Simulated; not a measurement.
**The substitutional impurity Ge_Li in LiF (Fm-3m) at charge +1**

How does the lattice of LiF (Fm-3m) respond to Ge_Li at charge +1, and which states lie at the filling edge? The model is a cell of 54 host atoms with 1 Li taken out and 1 Ge put in.

Calculated with an electronic-structure code; plane-wave PAW DFT, PBEsol; relaxation and single points of a defect supercell at fixed charge in a uniform background.

### Step 1. The structure

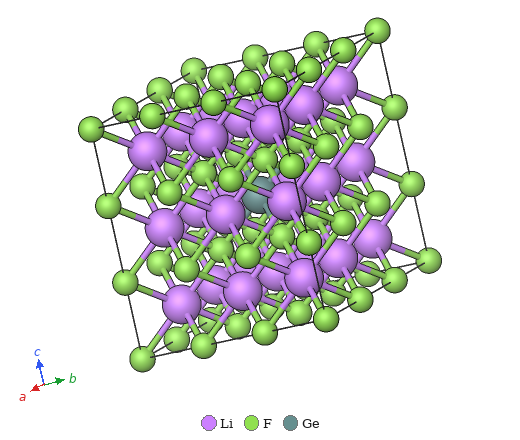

The cell as given, slightly off an axis (lithium purple, fluorine green, germanium teal). Bonds to atoms that aren't drawn are left out. Some periodic images of atoms are drawn too.

The cell holds 54 atoms: 26 Li, 27 F and 1 Ge. Cell: a = 8.499 Å, b = 8.499 Å, c = 8.499 Å, α = 60.0°, β = 60.0°, γ = 60.0°. It derives from LiF (space group Fm-3m). Nearest the centre at fractional (0.667, 0.667, 0.333): Ge51 at 0.00 Å, F28 at 2.00 Å, F34 at 2.00 Å, F32 at 2.00 Å, F44 at 2.00 Å, F46 at 2.00 Å, F50 at 2.00 Å, Li13 at 2.83 Å. The cell carries charge +1.

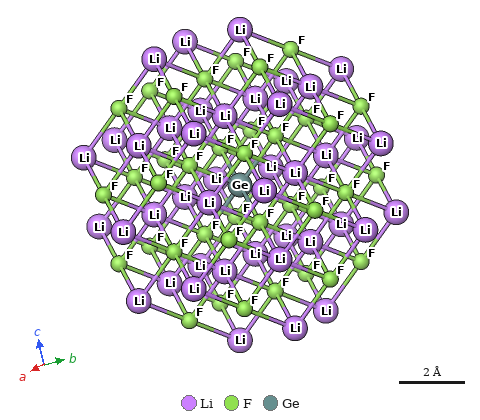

The atoms within 5 Å of the centre.

Screening for the image-charge correction: ε∞ = 2.09, ε0 = 9.46, from a response run on this crystal (DFPT, PBEsol) at that run's own cell.

The cell's shortest repeat is 8.5 Å.

### Step 2. Geometry, PBEsol

Each atom starts 0.05 Å or so off its site in a random direction: a symmetric start keeps its symmetry, and would miss off-centre moves and Jahn–Teller distortions. Forces are taken at one point at (¼, ¼, ¼). The cell holds 1 electron fewer than the neutral one, with a uniform background that keeps it neutral on the whole.

File qp1.relax/input.yaml:

```yaml
crystal:
  lattice:
    - [0.0, 6.00988155, 6.00988155]
    - [6.00988155, 0.0, 6.00988155]
    - [6.00988155, 6.00988155, 0.0]
  atoms:
    - { symbol: Li, position: [0.0, 0.0, 0.0] }
    - { symbol: F, position: [0.16666667, 0.16666667, 0.16666667] }
    - { symbol: Li, position: [0.0, 0.0, 0.33333333] }
    - { symbol: F, position: [0.16666667, 0.16666667, 0.5] }
    - { symbol: Li, position: [0.0, 0.0, 0.66666667] }
    - { symbol: F, position: [0.16666667, 0.16666667, 0.83333333] }
    - { symbol: Li, position: [0.0, 0.33333333, 0.0] }
    - { symbol: F, position: [0.16666667, 0.5, 0.16666667] }
    - { symbol: Li, position: [0.0, 0.33333333, 0.33333333] }
    - { symbol: F, position: [0.16666667, 0.5, 0.5] }
    - { symbol: Li, position: [0.0, 0.33333333, 0.66666667] }
    - { symbol: F, position: [0.16666667, 0.5, 0.83333333] }
    - { symbol: Li, position: [0.0, 0.66666667, 0.0] }
    - { symbol: F, position: [0.16666667, 0.83333333, 0.16666667] }
    - { symbol: Li, position: [0.0, 0.66666667, 0.33333333] }
    - { symbol: F, position: [0.16666667, 0.83333333, 0.5] }
    - { symbol: Li, position: [0.0, 0.66666667, 0.66666667] }
    - { symbol: F, position: [0.16666667, 0.83333333, 0.83333333] }
    - { symbol: Li, position: [0.33333333, 0.0, 0.0] }
    - { symbol: F, position: [0.5, 0.16666667, 0.16666667] }
    - { symbol: Li, position: [0.33333333, 0.0, 0.33333333] }
    - { symbol: F, position: [0.5, 0.16666667, 0.5] }
    - { symbol: Li, position: [0.33333333, 0.0, 0.66666667] }
    - { symbol: F, position: [0.5, 0.16666667, 0.83333333] }
    - { symbol: Li, position: [0.33333333, 0.33333333, 0.0] }
    - { symbol: F, position: [0.5, 0.5, 0.16666667] }
    - { symbol: Li, position: [0.33333333, 0.33333333, 0.33333333] }
    - { symbol: F, position: [0.5, 0.5, 0.5] }
    - { symbol: Li, position: [0.33333333, 0.33333333, 0.66666667] }
    - { symbol: F, position: [0.5, 0.5, 0.83333333] }
    - { symbol: Li, position: [0.33333333, 0.66666667, 0.0] }
    - { symbol: F, position: [0.5, 0.83333333, 0.16666667] }
    - { symbol: Li, position: [0.33333333, 0.66666667, 0.33333333] }
    - { symbol: F, position: [0.5, 0.83333333, 0.5] }
    - { symbol: Li, position: [0.33333333, 0.66666667, 0.66666667] }
    - { symbol: F, position: [0.5, 0.83333333, 0.83333333] }
    - { symbol: Li, position: [0.66666667, 0.0, 0.0] }
    - { symbol: F, position: [0.83333333, 0.16666667, 0.16666667] }
    - { symbol: Li, position: [0.66666667, 0.0, 0.33333333] }
    - { symbol: F, position: [0.83333333, 0.16666667, 0.5] }
    - { symbol: Li, position: [0.66666667, 0.0, 0.66666667] }
    - { symbol: F, position: [0.83333333, 0.16666667, 0.83333333] }
    - { symbol: Li, position: [0.66666667, 0.33333333, 0.0] }
    - { symbol: F, position: [0.83333333, 0.5, 0.16666667] }
    - { symbol: Li, position: [0.66666667, 0.33333333, 0.33333333] }
    - { symbol: F, position: [0.83333333, 0.5, 0.5] }
    - { symbol: Li, position: [0.66666667, 0.33333333, 0.66666667] }
    - { symbol: F, position: [0.83333333, 0.5, 0.83333333] }
    - { symbol: Li, position: [0.66666667, 0.66666667, 0.0] }
    - { symbol: F, position: [0.83333333, 0.83333333, 0.16666667] }
    - { symbol: Ge, position: [0.66666667, 0.66666667, 0.33333333] }
    - { symbol: F, position: [0.83333333, 0.83333333, 0.5] }
    - { symbol: Li, position: [0.66666667, 0.66666667, 0.66666667] }
    - { symbol: F, position: [0.83333333, 0.83333333, 0.83333333] }
  host:
    repeats: [3, 3, 3]
    atoms:
      - { symbol: Li, position: [0.0, 0.0, 0.0] }
      - { symbol: F, position: [0.5, 0.5, 0.5] }
total_charge: 1
basis:
  ecutwfc: 420
  xc_grid: 2
hamiltonian:
  xc: pbesol
  pseudopotentials: { kind: paw, paw: { folder: soft_1 }, xc_functional: pbe }
kpoints:
  mp_grid: { grid: [1, 1, 1], shift: [0.25, 0.25, 0.25] }
scf:
  occupations: { method: fixed }
  max_iter: 60
output:
  forces: true
  charged_corrections:
    epsilon: 2.09
    static_epsilon: 9.46
    defect_position: [0.666667, 0.666667, 0.333333]
relax:
  f_tol: 0.02
  max_steps: 80
  random_displacement: { amplitude: 0.05, seed: 9434 }
checkpoint:
  write: "../qp1.relax.run"
  compress: false
  write_wavefunctions: true
  write_every: 100000
```

On the command line:

```bash
> dft run input.yaml --threads 4 --pin off --max-ram 7536MiB --backend cpu --events-out ev --progress --plain --runs-dir out
```

Numbers of over 12 decimals in the logs are rounded to 6 here.

Output:

```text
[... repeated set-up lines and file paths are left out, and long positions are rounded to six places ...]
Engine: dft, aarch64-unknown-linux-gnu
Pseudopotentials: kind: paw
Pseudopotential: Li, paw, valence charge 3, recommended cutoff 420 eV (normal), soft_1/Li.paw
Pseudopotential: F, paw, valence charge 7, recommended cutoff 420 eV (normal), soft_1/F.paw
Pseudopotential: Ge, paw, valence charge 14, recommended cutoff 420 eV (normal), soft_1/Ge.paw
Functional definition: PBEsol
  exchange = pbesol_x
  correlation = pbesol_c
Crystal: 54 atoms, lattice volume = 434.138 Å³
Basis set: ecut = 420 eV, 8441 PW (Γ), exchange–correlation on 120×120×120 points (8 copies of the dense FFT grid, shifted against one another)
Bands: 194, of which v1, the nominal top of the filled ones, is band 140 counted from 1 (139 counted from 0)
Symmetry: 1 space group operations
k-points: 1
Non-local potential: Li, projectors of the file, l = 0: 3, l = 1: 2, l = 2: 1
Non-local potential: F, projectors of the file, l = 0: 2, l = 1: 2, l = 2: 1
Non-local potential: Ge, projectors of the file, l = 0: 2, l = 1: 2, l = 2: 3, l = 3: 1
PAW form: soft (Blöchl's): semilocal exchange-correlation on the pseudo side does not see the compensation charge
PAW frozen core: F, regenerated for the run's functional, and the local potential with it (the file was generated under x = pbe(κ = 0.804, μ = 0.219515), c = pbe(β = 0.066725))
PAW frozen core: Ge, regenerated for the run's functional, and the local potential with it (the file was generated under x = pbe(κ = 0.804, μ = 0.219515), c = pbe(β = 0.066725))
PAW one-centre angular grid: Li, 110 points (default); XC on 64 Gauss nodes
PAW one-centre angular grid: F, 110 points (default); XC on 64 Gauss nodes
PAW one-centre angular grid: Ge, 590 points (default); XC on 64 Gauss nodes
Initial density: superposition of atomic densities (chi_scale 0.1, normalization cell, long waves kept (reshape's long-wave potential 0.51 eV rms))
Initial wavefunctions: pseudopotential atomic-orbital guess
Functional: x = pbesol(κ = 0.804, μ = 0.123457), c = pbesol(β = 0.046)
SCF iter   1: F=—  HF=-31229.309077 eV  |F-HF|=—  |Δ(HF+E_count)|=         —  Δρ=8.21e-2  dr2=2.19e1  ethr=3.10e-3  ⟨swp⟩=4.0  Hψ=630  notcnv=0  defer=51
preconditioner: auto → Resta (q_TF=auto, 2.536 Å⁻¹)  ε∞=2.9  [insulator: Δε(μ)=4.120 eV  Ē_g=19.334 eV  n_scr=112 (ndim 8)  ℏωp=26.3 eV  f_vac=0.000  ε∞_Penn≈2.9]
SCF iter   2: F=—  HF=-31226.377966 eV  |F-HF|=—  |Δ(HF+E_count)|=    2.93e0  Δρ=4.03e-2  dr2=4.36e0  ethr=3.10e-3  ⟨swp⟩=3.0  Hψ=324  notcnv=0  defer=51
SCF iter   3: F=—  HF=-31226.328177 eV  |F-HF|=—  |Δ(HF+E_count)|=   4.98e-2  Δρ=1.57e-2  dr2=7.66e-1  ethr=1.56e-3  ⟨swp⟩=2.0  Hψ=320  notcnv=0  defer=50
SCF iter   4: F=—  HF=-31226.307407 eV  |F-HF|=—  |Δ(HF+E_count)|=   2.08e-2  Δρ=3.32e-3  dr2=2.90e-2  ethr=2.74e-4  ⟨swp⟩=3.0  Hψ=263  notcnv=0  defer=52
SCF iter   5: F=—  HF=-31226.336083 eV  |F-HF|=—  |Δ(HF+E_count)|=   2.87e-2  Δρ=2.31e-3  dr2=1.25e-2  ethr=1.03e-5  ⟨swp⟩=3.0  Hψ=262  notcnv=0  defer=52
SCF iter   6: F=—  HF=-31226.333134 eV  |F-HF|=—  |Δ(HF+E_count)|=   2.95e-3  Δρ=3.56e-4  dr2=3.35e-4  ethr=4.46e-6  ⟨swp⟩=2.0  Hψ=318  notcnv=0  defer=52
SCF iter   7: F=—  HF=-31226.333595 eV  |F-HF|=—  |Δ(HF+E_count)|=   4.61e-4  Δρ=1.33e-4  dr2=5.02e-5  ethr=1.20e-7  ⟨swp⟩=2.0  Hψ=258  notcnv=0  defer=51
SCF iter   8: F=—  HF=-31226.333641 eV  |F-HF|=—  |Δ(HF+E_count)|=   4.60e-5  Δρ=6.99e-5  dr2=1.25e-5  ethr=3.57e-9  ⟨swp⟩=4.0  Hψ=534  notcnv=0
SCF iter   9: F=-31226.333641 eV  HF=-31226.333641 eV  |F-HF|=2.01e-8  |Δ(HF+E_count)|=   5.48e-7  Δρ=1.20e-5  dr2=2.98e-7  ethr=3.57e-9  ⟨swp⟩=4.0  Hψ=453  notcnv=0
SCF 1 converged in 9 iterations: F = -31226.333641 eV  dr2 = 2.98e-7
  greatest PAW one-centre occupation: 1.000 electrons in one spin orbital (limit 2), on the Li atom at site 32 (counted from 0), in its partial waves of l = 0
relax step   1: F+E_penalty+E_count = -31226.33364105 eV  Δ(F+E_penalty+E_count) = +0.000e0 eV  max|allowed force component| = 2.589e0 eV/Å  Δτ_max = 0.0000 Å  (9 SCF iters, dr2 threshold 1.00e-5 eV, accepted)
[... the SCF cycles and remarks between the steps are left out from here to the last step ...]
relax step   2: F+E_penalty+E_count = -31227.61245854 eV  Δ(F+E_penalty+E_count) = -1.279e0 eV  max|allowed force component| = 1.006e0 eV/Å  Δτ_max = 0.1012 Å  (6 SCF iters, dr2 threshold 1.00e-4 eV, accepted)
relax step   3: F+E_penalty+E_count = -31228.06477154 eV  Δ(F+E_penalty+E_count) = -4.523e-1 eV  max|allowed force component| = 7.395e-2 eV/Å  Δτ_max = 0.1024 Å  (6 SCF iters, dr2 threshold 6.33e-5 eV, accepted)
SCF iter   1: F=—  HF=-31228.067838 eV  |F-HF|=—  |Δ(HF+E_count)|=         —  Δρ=1.69e-3  dr2=6.07e-3  ethr=1.06e-5  ⟨swp⟩=5.0  Hψ=387  notcnv=0  defer=51
SCF iter   2: F=—  HF=-31228.066525 eV  |F-HF|=—  |Δ(HF+E_count)|=   1.31e-3  Δρ=7.54e-4  dr2=1.04e-3  ethr=2.17e-6  ⟨swp⟩=2.0  Hψ=319  notcnv=0  defer=51
SCF iter   3: F=—  HF=-31228.066498 eV  |F-HF|=—  |Δ(HF+E_count)|=   2.79e-5  Δρ=1.74e-4  dr2=9.84e-5  ethr=3.73e-7  ⟨swp⟩=2.0  Hψ=261  notcnv=0  defer=50
SCF iter   4: F=—  HF=-31228.066977 eV  |F-HF|=—  |Δ(HF+E_count)|=   4.79e-4  Δρ=9.92e-5  dr2=2.62e-5  ethr=3.51e-8  ⟨swp⟩=2.0  Hψ=261  notcnv=0  defer=50
SCF iter   5: F=—  HF=-31228.066977 eV  |F-HF|=—  |Δ(HF+E_count)|=   3.48e-7  Δρ=3.50e-5  dr2=4.05e-6  ethr=9.36e-9  ⟨swp⟩=2.0  Hψ=254  notcnv=0  defer=50
SCF iter   6: F=—  HF=-31228.066977 eV  |F-HF|=—  |Δ(HF+E_count)|=   3.94e-8  Δρ=1.20e-5  dr2=4.67e-7  ethr=1.45e-9  ⟨swp⟩=2.0  Hψ=258  notcnv=0  defer=50
SCF iter   7: F=-31228.066977 eV  HF=-31228.066977 eV  |F-HF|=3.73e-9  |Δ(HF+E_count)|=   9.43e-8  Δρ=2.26e-6  dr2=2.03e-8  ethr=3.57e-11  ⟨swp⟩=4.0  Hψ=479  notcnv=0
SCF 4 converged in 7 iterations: F = -31228.066977 eV  dr2 = 2.03e-8
relax step   4: F+E_penalty+E_count = -31228.06697718 eV  Δ(F+E_penalty+E_count) = -2.206e-3 eV  max|allowed force component| = 1.403e-2 eV/Å  Δτ_max = 0.0099 Å  (7 SCF iters, accepted)
NSCF: frozen V_eff on 1 k-points
the band table was solved once a step of the walk had ended and its energy, with any forces and stress, was formed, with the checks that follow a solve (931 applications of the Hamiltonian). They found nothing against the state; [...]
SCF converged after 7 iterations
Free energy (F): -31228.066977 eV
Harris-Foulkes:  -31228.066977 eV  (|F-HF|=3.73e-9)
Internal energy: -31228.066977 eV  (E = F + TS)
E sigma→0 (E₀):  -31228.066977 eV
Fermi energy:    3.999165 eV
--- Per-component energies (eV) ---
  E_band       = -3144.244398
  E_kinetic    = 5895.265596
  E_local      = -19426.181293  (includes V_loc(G=0)·N_el)
  E_nonlocal   = 2070.601799
  E_hartree    = 7012.895049
  E_xc         = -2375.541724
  E_vxc        = -3041.636261  (∫ρ·V_xc dr)
  E_paw        = -7902.746041  (= ΣΔE_a)
  E_vpaw       = -2668.111391  (= ΣTr[D̂ρ^β])
  E_aug_tail   = 0.025801  (compensation charges beyond the density's cutoff)
  E_ewald      = -16504.450053
  E_core_change = 2.063890  (= ΣΔE_core)
  E_smearing   = -0.000000  (= −TS)
  E_closure    = 0.000000  (closes the sum)
  E_deformation_potential = 16.142077  (in the stress; not in F)
  Σ components = -31228.066977   (vs F -31228.066977, Δ=0.00e0)
--- Forces (eV/Å), atoms counted from 1 ---
  atom   1  Li    -0.00049752     0.00073786     0.00676983
  atom   2  F      0.00105654     0.00064985     0.00053139
  [... 25 atoms left out ...]
  atom  28  F     -0.00112395    -0.00032230     0.01166643
  [... 3 atoms left out ...]
  atom  32  F     -0.00063764     0.01137360    -0.00047855
  [... 1 atom left out ...]
  atom  34  F     -0.01097760     0.00000067     0.00042163
  atom  35  Li     0.00475293    -0.00003643    -0.00384090
  [... 8 atoms left out ...]
  atom  44  F      0.01402541    -0.00059410    -0.00060066
  [... 1 atom left out ...]
  atom  46  F     -0.00067838    -0.01213990    -0.00016168
  atom  47  Li     0.00108570     0.00325474    -0.00413187
  [... 2 atoms left out ...]
  atom  50  F      0.00002407    -0.00068000    -0.01117121
  atom  51  Ge    -0.00144407     0.00103557    -0.00087440
  [... 1 atom left out ...]
  atom  53  Li     0.00311751     0.00237865    -0.00062539
  [... 1 atom left out ...]
  max |Σ_I F_I| component: 9.00e-5 eV/Å
--- Charged-cell corrections in eV (Makov–Payne, q = +1.000 e, ε = 9.460) ---
  F (periodic)     = -31228.066977  (uncorrected; the corrections below are reported, never added to it)
  E_corr1          = +0.290309  (monopole, q²α_M/2εL)
  F Makov-Payne    = -31227.776668  (F + E_corr1; no measured alignment; for a localised charge, not one spread in a band: unchecked)
  no potential alignment in this run, which stands beside a crystal: run the host's input off dft write-host-input, and read the two finished runs by dft place-levels (neither reads a slab, a wire or a sheet, whose cell leaves a vacuum)
--- Band table (eV) ---
  k-point 0: bands = ["-38.6572", "-38.6420", "-38.6376", "-38.6374", [... 186 left out ...] "18.7507", "18.8713", "18.9061", "18.9182"]
--- Relaxed structure (4 steps of the walk, 4 accepted, 0 SCFs on fresh bases) ---
  F+E_penalty+E_count = -31228.06697718 eV   max|allowed force component| = 1.403e-2 eV/Å
  atoms:
    - { symbol: Li, position: [0.004434, 0.003759, -0.003759] }
    - { symbol: F, position: [0.166869, 0.166142, 0.166585] }
    [... 25 atoms left out ...]
    - { symbol: F, position: [0.488549, 0.487910, 0.512126] }
    [... 3 atoms left out ...]
    - { symbol: F, position: [0.488598, 0.844541, 0.155459] }
    [... 1 atom left out ...]
    - { symbol: F, position: [0.488672, 0.844462, 0.512023] }
    - { symbol: Li, position: [0.320772, 0.666138, 0.679914] }
    [... 8 atoms left out ...]
    - { symbol: F, position: [0.845299, 0.487814, 0.155382] }
    [... 1 atom left out ...]
    - { symbol: F, position: [0.845197, 0.487950, 0.512131] }
    - { symbol: Li, position: [0.666931, 0.320025, 0.679925] }
    [... 2 atoms left out ...]
    - { symbol: F, position: [0.845216, 0.844509, 0.155523] }
    - { symbol: Ge, position: [0.666904, 0.666217, 0.333758] }
    [... 1 atom left out ...]
    - { symbol: Li, position: [0.666974, 0.666223, 0.679904] }
    [... 1 atom left out ...]
```

Elapsed: 13 s, on 4 threads of Arm Neoverse V2, shared host; peak memory 0.85 GiB.

The steps of the relaxation:

```tsv
step	energy less that of the first step (eV)	largest force component (eV/Å)
1	0.0000	2.5890
2	-1.2788	1.0062
3	-1.7311	0.0740
4	-1.7333	0.0140
```

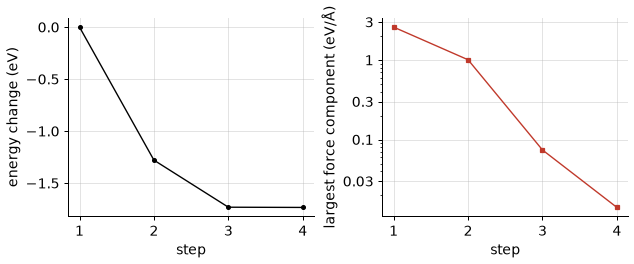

Energy and largest force along the relaxation.

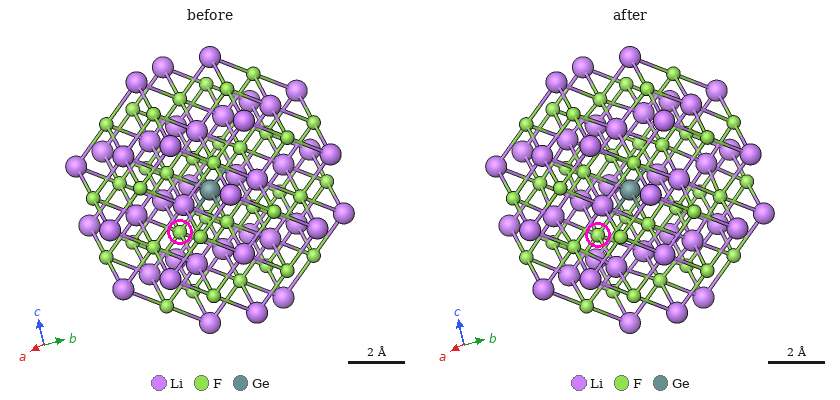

Before and after: the atoms that start within 5 Å of the centre. F44, which moves most, is ringed if it is among them.

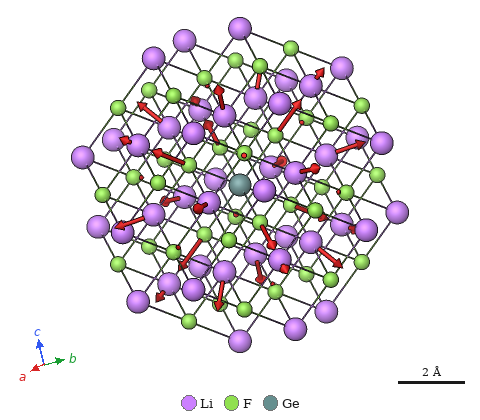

Displacements in the relaxation from the typed sites near the centre, exaggerated, the mean shift taken out; the longest in the cell stands for 0.14 Å.

The atoms that moved most (Å, from the sites as typed, ahead of the random displacement, the mean shift of all atoms taken out):

```tsv
atom	dx	dy	dz	length
F44	-0.141	0.000	0.000	0.141
F46	0.001	0.140	0.000	0.140
F28	0.000	0.000	-0.140	0.140
F50	0.000	0.000	0.140	0.140
F32	0.000	-0.140	0.000	0.140
F34	0.139	0.000	0.000	0.139
Li53	0.077	0.077	0.001	0.109
Li21	0.077	-0.078	0.000	0.109
```

The largest force component ends at 0.0140 eV/Å, within the tolerance of 0.02 eV/Å. The energy fell by 1.73 eV, counted from the randomly displaced start.

Neighbours of Ge51 at the end:

```tsv
atom	distance (Å)
F34	2.143
F50	2.143
F32	2.143
F28	2.143
F46	2.144
F44	2.144
Li45	2.942
Li15	2.942
Li37	2.942
Li33	2.942
Li35	2.942
Li49	2.942
Li9	2.942
Li39	2.942
Li13	2.942
Li21	2.942
```

[end of part 1 of 2]

[Logs are printed without paths, hosts, clocks, repeated set-up lines and the standing remarks that a program may print on its own settings, such as how far it seeks lower states.]

[Hosts, paths, dates, database ids (printed as entryN), source tags and the programs' standing remarks are cut or masked in the printed files.]

[A defect's name tells the site on which it was built; relaxed atoms can leave that site.]

[For some hosts the program warned that the k-mesh of the response run may be too coarse for force constants and the static dielectric constant; such warnings are not shown here.]
